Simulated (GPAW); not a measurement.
## AlN: accuracy against cost in an optics calculation

Numerical settings are varied one series at a time, to find where the response of AlN stops changing and what that costs.

Main program and level: GPAW 26.7.0; DFT, PBE, plane-wave PAW (GPAW data sets), scalar-relativistic, RPA, optical limit.

### Step 1. The structure

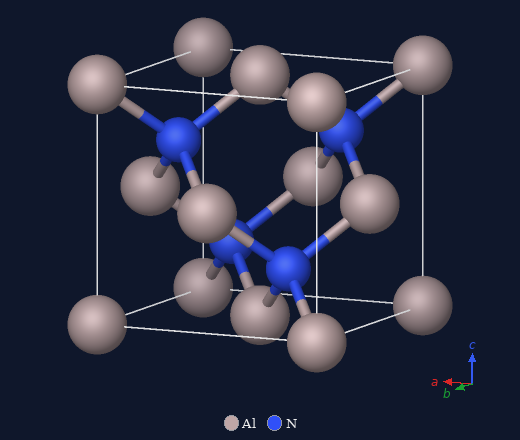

The starting structure, seen from a free direction (aluminium light grey, nitrogen blue). This picture shows the conventional cell, with its axes. Bonds to atoms that aren't drawn are left out. Some periodic images of atoms are drawn too.

### Step 2. Ground state

First the ground state: is it a metal or has it a gap?

File gs.py:

```python
from ase import Atoms
from ase.dft.bandgap import bandgap
from gpaw import GPAW, PW, FermiDirac

atoms = Atoms(['Al', 'N'],
              cell=[[0.000000000000, 2.183993559600, 2.183993559600],
                    [2.183993559600, 0.000000000000, 2.183993559600],
                    [2.183993559600, 2.183993559600, 0.000000000000]],
              scaled_positions=[[0.000000000000, 0.000000000000, 0.000000000000],
                                [0.250000000000, 0.250000000000, 0.250000000000]],
              pbc=[True, True, True])
atoms.calc = GPAW(mode=PW(500), xc='PBE', kpts={'size': (9, 9, 9), 'gamma': True},
                  occupations=FermiDirac(0.05), maxiter=150, txt='gs.txt')
print('energy (eV)', atoms.get_potential_energy())
print('Fermi level (eV)', atoms.calc.get_fermi_level())
print('valence electrons', atoms.calc.get_number_of_electrons())
print('gap (eV)', bandgap(atoms.calc, output=None)[0])
print('direct gap (eV)', bandgap(atoms.calc, direct=True, output=None)[0])
atoms.calc.write('gs.gpw')
```

Started as:

```bash
$ OMP_NUM_THREADS=1 python gs.py
```

Numbers of over 12 decimals in the logs are rounded to 6 here.

The log of the run:

```text
__  _  _
 | _ |_)|_||  |
 |__||  | ||/\| - 26.7.0

Versions:
  Python: 3.12.14
  ASE:    3.29.0
  Numpy:  2.5.5
  Scipy:  1.18.1
  Libxc:  7.0.0

Input parameters:
  mode=PW(ecut=500.0),
  kpts=MonkhorstPack(size=(9, 9, 9), gamma=True),
  maxiter=150,
  occupations=Occupations(name='fermi-dirac', width=0.05, fixmagmom=False),
  xc=XC(name='PBE')

Diagonalizing LCAO Hamiltonian
Converting LCAO to pw mode

           N
[...]
|          6 |        18.554 |     0.000 |
|          7 |        18.554 |     0.000 |

Gap: 3.463 eV
Transition (v -> c):
  (s=0, k=0, n=3, [0.00, 0.00, 0.00]) -> (s=0, k=30, n=4, [0.44, 0.44, 0.00])
Direct/indirect transitions are different
Direct gap: 4.111 eV
Transition at: (s=0, k=0, n=3, [0.00, 0.00, 0.00])

--- standard output ---
energy (eV) -14.211698
Fermi level (eV) 6.986134
valence electrons 8.0
gap (eV) 3.462880
direct gap (eV) 4.110783
[key lines of the parts left out:]
Converged in 8 steps
Free energy:     -14.211698
dipole moment: (-8.615108, -8.615108, -8.615108)  # |e|*Ang
```

It took 3.7 s on 1 thread of Arm Neoverse V1, shared host; peak memory 0.14 GiB.

There is a gap, 3.46 eV on this mesh (points off the mesh can give less), so no carriers' term is needed.

### Step 3. Bands for the response

At the fixed density, many empty bands are solved on the mesh of the response, since the spectrum sums over them.

File nscf.py:

```python
from ase.dft.bandgap import bandgap
from gpaw import GPAW, FermiDirac

calc = GPAW('gs.gpw').fixed_density(kpts={'size': (14, 14, 14), 'gamma': True}, nbands=29, convergence={'bands': 23},
                                    occupations=FermiDirac(0.001), txt='nscf.txt')
print('gap (eV)', bandgap(calc, output=None)[0])
print('direct gap (eV)', bandgap(calc, direct=True, output=None)[0])
print('top band over the Fermi level (eV)', min(calc.get_eigenvalues(kpt=k)[22] for k in range(len(calc.get_ibz_k_points()))) - calc.get_fermi_level())
calc.write('full.gpw', mode='all')
```

Started as:

```bash
$ OMP_NUM_THREADS=1 python nscf.py
```

The log of the run:

```text
Diagonalizing LCAO Hamiltonian
Converting LCAO to pw mode
convergence criteria:
- Maximum integral of absolute [eigenst]ate change: 4e-08 eV^2 / valence electron
maximum number of iterations: 150

SCF iterations
|iter     |      energy | eigst |  dens |
|iter:   1||             | +3.42 |       |
|iter:   2||             | +1.73 |       |
|iter:   3||             | -0.62 |       |
|iter:   4||             | -2.27 |       |
|iter:   5||             | -4.13 |       |
|iter:   6||             | -5.62 |       |
|iter:   7||             | -6.98 |       |
|iter:   8||             | -7.78c|       |
SCF steps: 8
  __  _  _
 | _ |_)|_||  |
 |__||  | ||/\| - 26.7.0

Versions:
  Python: 3.12.14
  ASE:    3.29.0
  Numpy:  2.5.5
  Scipy:  1.18.1
  Libxc:  7.0.0

Input parameters:
  mode=PW(ecut=500.0),
  convergence={'bands': 23},
  gpts=array([16, 16, 16]),
  kpts=MonkhorstPack(size=(14, 14, 14), gamma=True),
  maxiter=150,
  nbands=29,
  occupations=Occupations(name='fermi-dirac', width=0.001, fixmagmom=False),
  parallel={},
  xc=XC(name='PBE')

--- standard output ---
gap (eV) 3.278063
direct gap (eV) 4.110783
top band over the Fermi level (eV) 42.574033
```

Elapsed: 21 s, on 1 thread; peak memory 0.19 GiB.

### Step 4. Dielectric function, RPA

Local fields let the induced charge screen the field inside the cell, which as a rule lowers ε, most along directions where the density is uneven.

File df.py:

```python
from gpaw.response.df import DielectricFunction

df = DielectricFunction('full.gpw', frequencies={'type': 'nonlinear', 'domega0': 0.03, 'omega2': 8},
                        ecut=60,
                        eta=0.15,
                        nbands=23,
                        txt='df.txt')
for direction in ['x']:
    df.get_dielectric_function(xc='RPA', direction=direction, filename=f'df_{direction}.csv')
```

Started as:

```bash
$ OMP_NUM_THREADS=1 python df.py
```

The log of the run:

```text
Using integrator: PointIntegrator
NonLinearFrequencyDescriptor(from 0.000 to 64.253 eV, 496 points)
Nonperiodic BCs:  [False False False]
Using integrator: PointIntegrator
NonLinearFrequencyDescriptor(from 0.000 to 64.253 eV, 496 points)
Nonperiodic BCs:  [False False False]

Calculating chi0 body with:
    Ground state adapter containing:
    Number of spins: 1
    Number of kpoints: 2744
    Number of irreducible kpoints: 104
    Number of completely occupied states: 4
    Number of partially occupied states: 4

    Linear response parametrization:
    q_c: [0.0, 0.0, 0.0]
[...]
Calculating chi0 optical extensions with:
    Ground state adapter containing:
    Number of spins: 1
    Number of kpoints: 2744
    Number of irreducible kpoints: 104
    Number of completely occupied states: 4
    Number of partially occupied states: 4

    Linear response parametrization:
    Number of frequency points: 496
    Planewave cutoff: 60.0
    Number of bands: 23
    Number of planewaves: 15
    Broadening (eta): 0.15
Integrating chi0 head and wings.

Symmetries of q_c:
    Direct symmetries (Uq -> q): 24
    Indirect symmetries (TUq -> q): 24
In total 48 allowed symmetries.

104 groups of equivalent kpoints. 96.209913% reduction.

Integral kind: spectral function wings
```

Run time: 3.8 s. Hardware: 1 thread; peak memory 0.2 GiB.

Values under the direct gap are tails of Lorentzian lines. Im ε, E ∥ x against photon energy; read off at these points:

```
photon energy (eV)  Im ε, E ∥ x
               0.0            0
               1.0       0.0166
               2.0       0.0384
               3.0       0.0785
               4.0        0.295
               5.0         1.47
               6.0         3.82
               7.0         6.09
               7.3         7.39
               8.0         7.20
               9.0         2.67
              10.0         4.46
              11.0         4.55
              12.0         3.86
              12.7         4.53
              13.0         4.35
              14.0         2.88
```

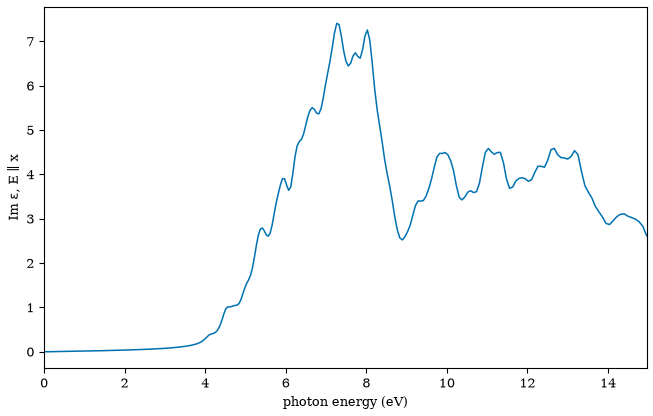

Im ε, E ∥ x against photon energy.

The most distinct maxima of the Im ε, E ∥ x lie at 7.27, 9.96, 11.03 and 12.67 eV, the highest at 7.27 eV. 

### Step 5. K-mesh of the sum at mesh points

A plain sum over mesh points converges slowly, because sharp features of the joint density of states are sampled at few places.

Changes to df.py since step 4:

```diff
@@ -5,3 +5,3 @@
                         eta=0.15,
-                        nbands=23,
+                        nbands=17,
                         txt='df.txt')
```

Each run of this series follows a band step on its own mesh, and only the first axis is run.

```
k-mesh of the sum at mesh points  electronic dielectric constant ε∞, mean over x, y and z (by symmetry where fewer were run)  against the last (%)  curve against the last (%)   time  memory (GiB)
                           5×5×5                                                                                       4.698                 +6.21                        36.6  4.1 s           0.2
                           7×7×7                                                                                       4.465                 +0.92                        14.4  5.6 s          0.21
                           9×9×9                                                                                       4.428                 +0.11                        10.4  7.7 s          0.21
                        14×14×14                                                                                       4.424                 +0.00                         0.0   25 s           0.2
```

The curve's departure is the area between Im ε of a run and of the last, over the area under the last, as far as both reach. Times are for 1 thread of Arm Neoverse V1, shared host, the bands' step included.

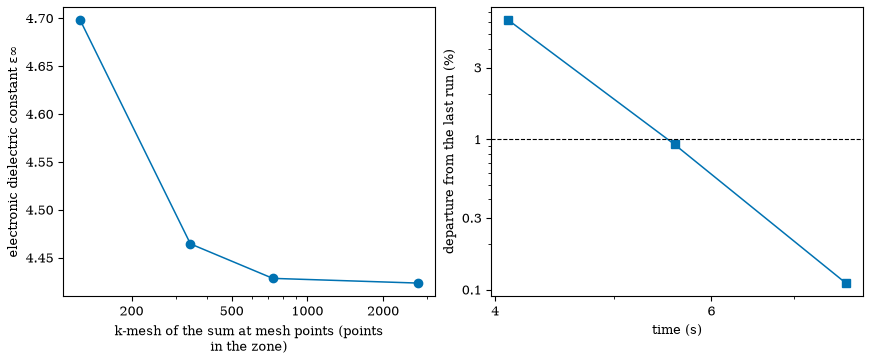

The result against the k-mesh of the sum at mesh points, and its departure from the last run against time; the dashed line marks 1 %.

The Im ε has structure finer than the step of the table below, so its rows give means over 1 eV, whole bins alone (the curve runs from 0 to 15.0 eV). Peaks (eV: height): 5×5×5 5.5: 5.47, 6.1: 12.5, 7.6: 9.88, 10.0: 5.07, 11.5: 5.45, 13.2: 7.71, 14.6: 4.69; 9×9×9 6.5: 6.66, 7.2: 7.40, 10.0: 5.44, 11.6: 4.70, 12.8: 4.48; 14×14×14 7.3: 7.41, 10.0: 4.50, 11.0: 4.59, 12.7: 4.59.

The runs together. Table of Im ε by photon energy; means over each step:

```
photon energy (eV)   5×5×5   9×9×9  14×14×14
                 1  0.0213  0.0170    0.0168
                 2  0.0525  0.0397    0.0390
                 3   0.139  0.0857    0.0817
                 4    1.27   0.382     0.346
                 5    1.44    1.78      1.66
                 6    6.13    3.79      3.81
                 7    4.71    6.08      6.19
                 8    7.26    6.11      6.21
                 9    2.73    3.13      3.13
                10    3.94    4.19      4.02
                11    3.75    3.85      4.13
                12    3.08    4.17      3.96
                13    5.44    4.21      4.33
                14    2.67    3.19      3.12
```

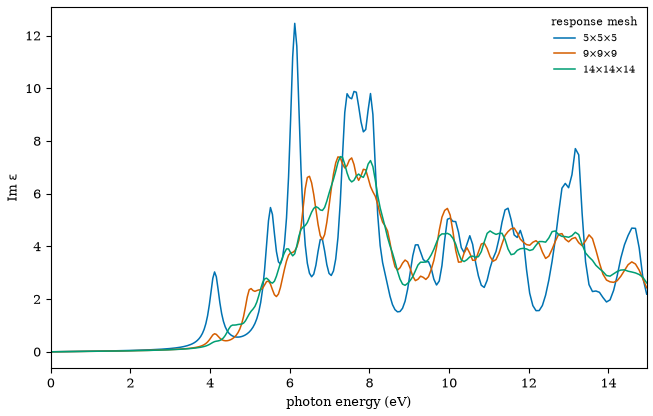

Im ε, plotted against photon energy.

From 7×7×7 on, the result stays within 1 % of the last run, at 22 % of its time. The curve still moves by 10 % between the last two runs.

### Step 6. Number of bands

Each empty band adds transitions at higher energy and a little to the static response.

Changes to df.py since step 5:

```diff
@@ -5,3 +5,3 @@
                         eta=0.15,
-                        nbands=17,
+                        nbands=6,
                         txt='df.txt')
```

The other runs of the series differ from it in this setting alone.

```
number of bands  electronic dielectric constant ε∞, mean over x, y and z (by symmetry where fewer were run)  against the last (%)  time  memory (GiB)
        6 bands                                                                                       3.883                -12.23  24 s          0.21
        7 bands                                                                                       4.157                 -6.02  24 s          0.21
       10 bands                                                                                       4.394                 -0.68  24 s          0.21
       15 bands                                                                                       4.418                 -0.12  24 s          0.21
       23 bands                                                                                       4.424                 +0.00  25 s           0.2
```

Times are for 1 thread of Arm Neoverse V1, shared host, the bands' step included.

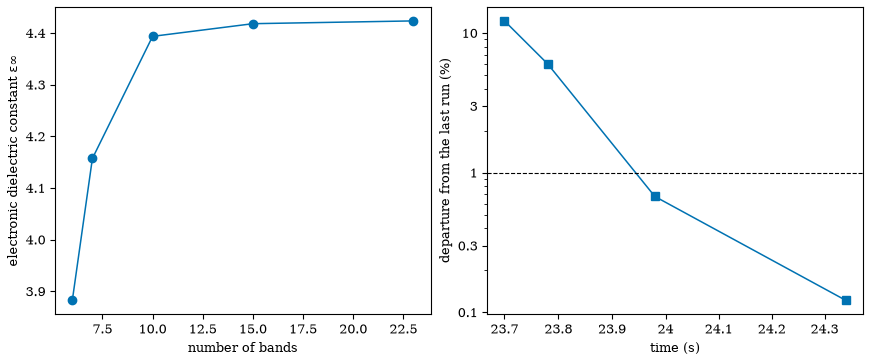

The result against the number of bands, and its departure from the last run against time; the dashed line marks 1 %.

The runs together. The Im ε by photon energy; read off at these points:

```
photon energy (eV)  6 bands  10 bands  23 bands
               0.0        0         0         0
               0.5  0.00768   0.00799   0.00800
               1.0   0.0159    0.0165    0.0166
               1.5   0.0253    0.0263    0.0263
               2.0   0.0370    0.0383    0.0384
               2.5   0.0526    0.0543    0.0545
               3.0   0.0760    0.0783    0.0785
               3.5    0.119     0.122     0.123
               4.0    0.286     0.294     0.295
               4.5    0.906     0.934     0.938
               5.0     1.43      1.47      1.47
               5.5     2.61      2.65      2.67
               6.0     3.76      3.80      3.82
               6.5     5.06      5.09      5.12
```

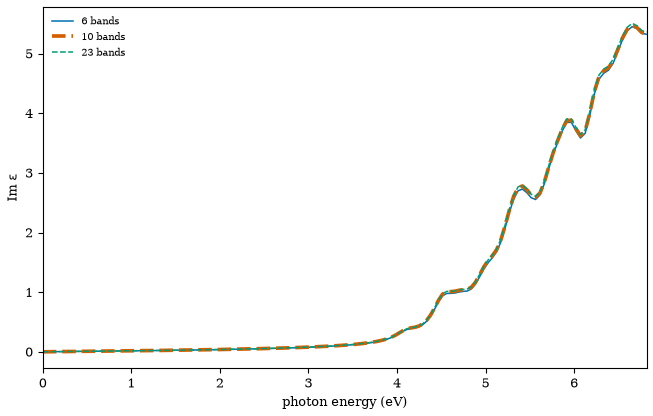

Im ε, plotted against photon energy.

From 10 bands on, the result stays within 1 % of the last run, at 96 % of its time.

### Step 7. Local-field cutoff

This series holds local fields. The dielectric matrix grows with this cutoff, and its cost grows faster.

File df.py:

```python
from gpaw.response.df import DielectricFunction

df = DielectricFunction('full.gpw', frequencies={'type': 'nonlinear', 'domega0': 0.03, 'omega2': 8},
                        ecut=10,
                        eta=0.15,
                        nbands=23,
                        txt='df.txt')
for direction in ['x']:
    df.get_dielectric_function(xc='RPA', direction=direction, filename=f'df_{direction}.csv')
```

The other runs of the series differ from it in this setting alone.

```
local-field cutoff  electronic dielectric constant ε∞, mean over x, y and z (by symmetry where fewer were run)  against the last (%)  main peak (eV)  curve against the last (%)  time  memory (GiB)
             10 eV                                                                                       4.733                 +9.86            8.01                        17.5  25 s          0.21
             20 eV                                                                                       4.733                 +9.86            8.01                        17.5  25 s          0.21
             40 eV                                                                                       4.424                 +2.67            7.29                         4.9  25 s          0.22
             60 eV                                                                                       4.424                 +2.67            7.29                         4.9  25 s           0.2
            100 eV                                                                                       4.319                 +0.24            8.04                         0.4  26 s          0.28
            150 eV                                                                                       4.309                 +0.00            8.04                         0.0  27 s          0.39
```

Times are for 1 thread of Arm Neoverse V1, shared host, the bands' step included.

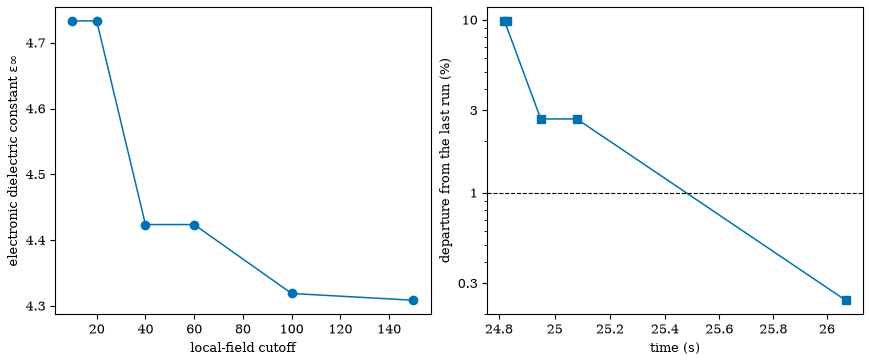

The result against the local-field cutoff, and its departure from the last run against time; the dashed line marks 1 %.

The runs together. Im ε against photon energy; read off at these points:

```
photon energy (eV)   10 eV   60 eV  150 eV
               0.0       0       0       0
               1.0  0.0179  0.0166  0.0153
               2.0  0.0414  0.0384  0.0353
               3.0  0.0839  0.0785  0.0713
               4.0   0.299   0.295   0.259
               5.0    1.49    1.47    1.25
               6.0    4.08    3.82    3.32
               7.0    6.67    6.09    5.38
               7.3    7.81    7.39    6.85
               8.0    7.88    7.20    7.30
               9.0    3.32    2.67    2.70
               9.8    5.04    4.45    4.44
              10.0    4.85    4.46    4.48
              11.0    6.10    4.55    4.65
              11.3    6.06    4.50    4.72
              12.0    5.35    3.86    3.99
              12.6    5.74    4.56    4.61
              12.7    5.39    4.53    4.56
              13.0    4.75    4.35    4.35
              14.0    2.78    2.88    2.90
```

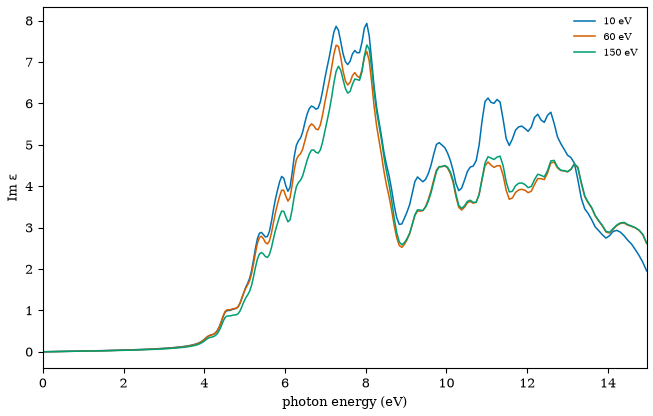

Im ε against photon energy.

From 100 eV on, the result stays within 1 % of the last run, at 97 % of its time. The whole curve is within 5 % from 40 eV on. The first 2 runs hold no local fields at all, since the cutoff lies under the shortest reciprocal vector.

### Step 8. Outcome

```json
{
 "k-mesh of the sum at mesh points": "7×7×7 (4.465, 5.6 s)",
 "number of bands": "10 bands (4.394, 24 s)",
 "local-field cutoff": "100 eV (4.319, 26 s)"
}
```

In words: Settings that hold the static response within 1 %: number of bands: 10 bands; local-field cutoff: 100 eV; k-mesh of the sum at mesh points: 7×7×7. The static response is most sensitive to the number of bands, where the cheapest run is off by 12.2 %. For the whole curve within 5 %: local-field cutoff: 40 eV. Converging each setting alone doesn't prove that they hold together. Convergence concerns the numerics only. Excitons and phonon-assisted transitions are missing; PBE gaps are as a rule too small, which pulls the onset down and ε∞ up. The sum runs over mesh points, so small or evenly spaced maxima can still be ripples of the mesh.

[Machine, clock and banner lines and Python warnings are left out of the logs.]

[Logs are printed without paths, hosts, clocks, repeated set-up lines and the standing remarks that a program may print on its own settings, such as how far it seeks lower states.]

[Hosts, paths, dates, database ids (printed as entryN), source tags and the programs' standing remarks are cut or masked in the printed files.]
